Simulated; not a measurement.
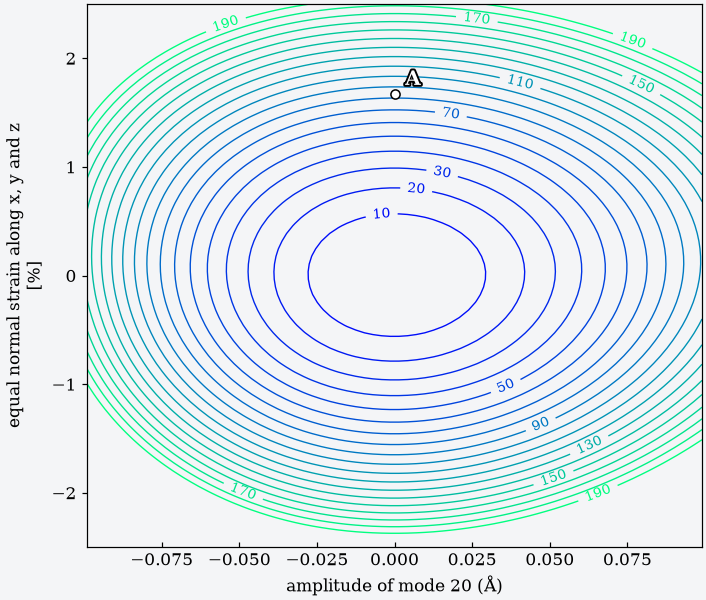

MgO (P6_3mc, No. 186; 8 atoms in the cell). The energy is mapped over a normal mode and a strain (zone-centre modes of the 8-atom cell of this scan) (x along [1 0 0], y along [1 2 0], z along [0 0 1] of the conventional cell). The first coordinate is: amplitude of mode 20 (488 cm⁻¹), largest displacement in the unstrained cell; the second: equal normal strain along x, y and z. Nothing is relaxed (the pattern is fixed in fractional coordinates). The scan uses a 7 × 7 grid. Points are written as (first, second). All energies are given in meV per cell relative to the lowest grid point. Computed with an electronic-structure code, DFT PBE, scalar-relativistic, plane waves, PAW. Settings: cutoff 520 eV, k-mesh 9×9×2 in the order of the run's cell vectors, gaussian smearing 0.05 eV, no spin polarisation.

In the figure: contour lines labelled in meV (none above 190), the point A. Between grid points the surface is interpolated.

> Is A at rest? If not, where is it pushed?

A, at (0.000 Å, 1.67 %), is not a stationary point. The computed force is nearly zero along the first coordinate and 97.4 meV for each 1 % towards smaller values of the second coordinate.

PAW datasets: the set soft_1.

Cost: the run behind this (8 atoms in its input) needed 16 min of wall time on 2 threads of Arm Neoverse N1. The command was `dft run input.yaml --threads 2 --pin off --max-ram 4096MiB --backend cpu --events-out ev --progress --plain --runs-dir out`. The host was shared, so the time is rough. The program was a development build.
